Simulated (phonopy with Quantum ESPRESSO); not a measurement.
# ScAl₃: zone-centre modes as displacements

ScAl₃ in the cubic space group Pm3̄m, with a = 4.030 Å. Drawn are three of the zone-centre modes. The arrows give direction and relative size of each atom's displacement. Modes computed with LDA in Quantum ESPRESSO and phonopy by finite displacements in a 1 × 1 × 1 supercell.

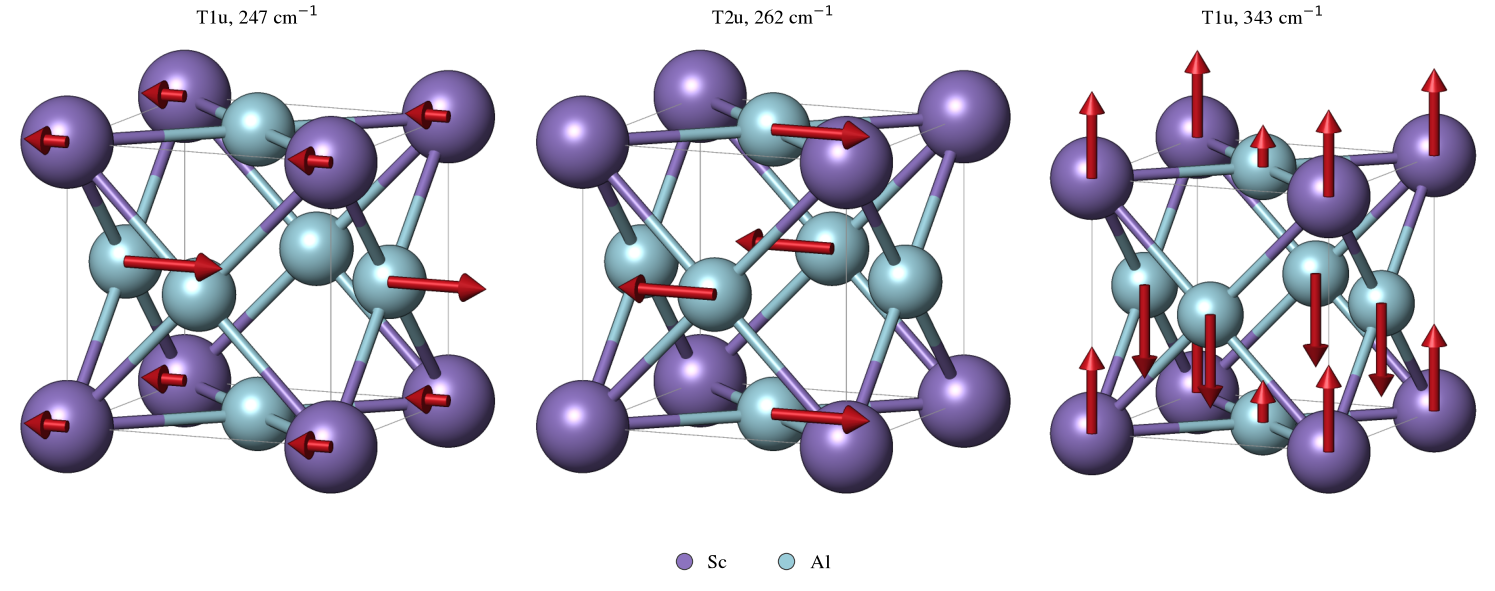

The T1u mode at 247 cm⁻¹ is threefold, so the motion can also point elsewhere; in it Al has 75 % of the kinetic energy. The T2u mode at 262 cm⁻¹ is threefold, so the motion can also point elsewhere; in it the Sc atom stays at rest and the Al atoms move. The T1u mode at 343 cm⁻¹ is threefold, so the motion can also point elsewhere; in it Al has 60 % of the kinetic energy.

Cost of the run (Quantum ESPRESSO, forces on displaced supercells, LDA, ScAl3, 4 atoms, k-mesh 10×10×10, supercell 1×1×1): 74 s of wall time on 2 threads of Arm Neoverse V2, shared host.

[This study's Quantum ESPRESSO runs used version 7.5.]
